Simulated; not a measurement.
# Ge: phonon dispersion

Ge, hexagonal, space group P6₃/mmc (No. 194); a = 3.791 Å and c = 6.263 Å. Frequencies computed with PBEsol by density-functional perturbation theory on 3 × 3 × 2 wavevectors (a plane-wave cutoff of 420 eV and 12 × 12 × 8 k-points), at the computed lattice constants. The density of states beside it is slightly smoothed.

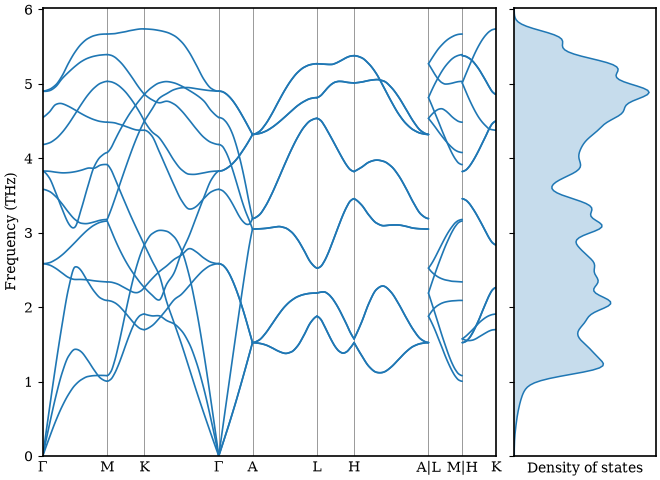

**What do the slopes of the acoustic branches at Γ tell?** Next to Γ, towards M, the slopes of the three acoustic branches are 1.6, 2.7 and 4.0 km/s; these are the speeds of sound in that direction.

**What is the highest frequency on the path, in THz and in cm⁻¹?** 5.74 THz, which is 191 cm⁻¹.

**How many atoms does the primitive cell hold, judging by the number of branches?** Four: there are 12 branches, three for each atom.

**Which of the acoustic branches coincide along a line from Γ?** Along Γ–A, for example, the two lowest branches coincide: they are the transverse acoustic pair, which reaches 1.52 THz at A.

Ge normally takes another structure (Fd3̄m).

The underlying crystal structure is not the ambient form of Ge, or its cell was measured under non-ambient conditions.

The run (DFPT phonons, PBEsol, Ge, 4 atoms, k-mesh 12×12×8, cutoff 420 eV, q-mesh 3×3×2) took 26 min on 4 threads of Arm Neoverse V1, shared host.
